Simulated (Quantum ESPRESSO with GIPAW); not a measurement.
# AlPO₄: crystal structure

Berlinite (AlPO₄) (space group P3₂21, No. 154), a = 4.983 Å and c = 11.031 Å. This is the relaxed structure, by PBEsol in Quantum ESPRESSO with GIPAW.

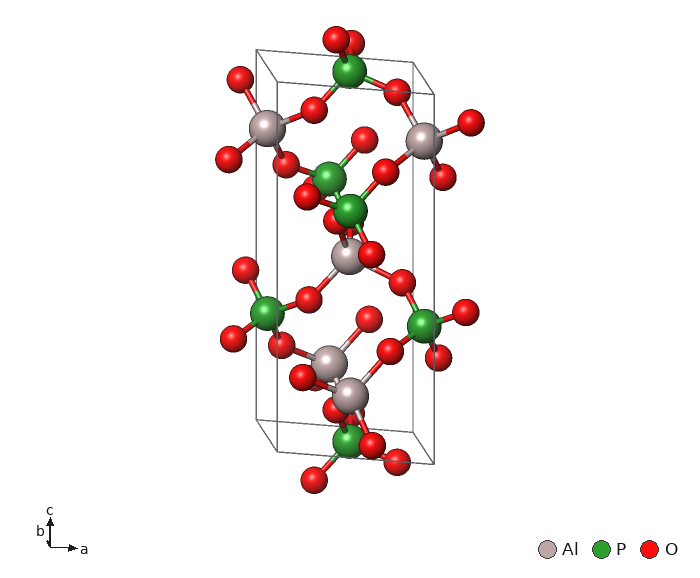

The frame is the conventional cell. Atoms beyond the cell are drawn where they complete the neighbours of those inside.

Each Al has four O neighbours, 1.75 Å away, at the corners of a tetrahedron. Around each P lie four O, at the corners of a tetrahedron, 1.54 Å away. No two AlO₄ tetrahedra have an atom in common. No two PO₄ tetrahedra have an atom in common. Each O is bound to one Al and one P. The bonds link all atoms into one three-dimensional net.

The conventional cell holds 3 formula units in 237.2 Å³, which makes a density of 2.56 g/cm³.

Cost of the run (Quantum ESPRESSO's pw.x, cell relaxation, PBEsol, AlPO4, 18 atoms, k-mesh 4×4×2, cutoff 55 Ry): 10 min of wall time on 4 MPI ranks of Arm Neoverse V2, shared host.

[This study's Quantum ESPRESSO runs used a patched development version (8.0dev).]
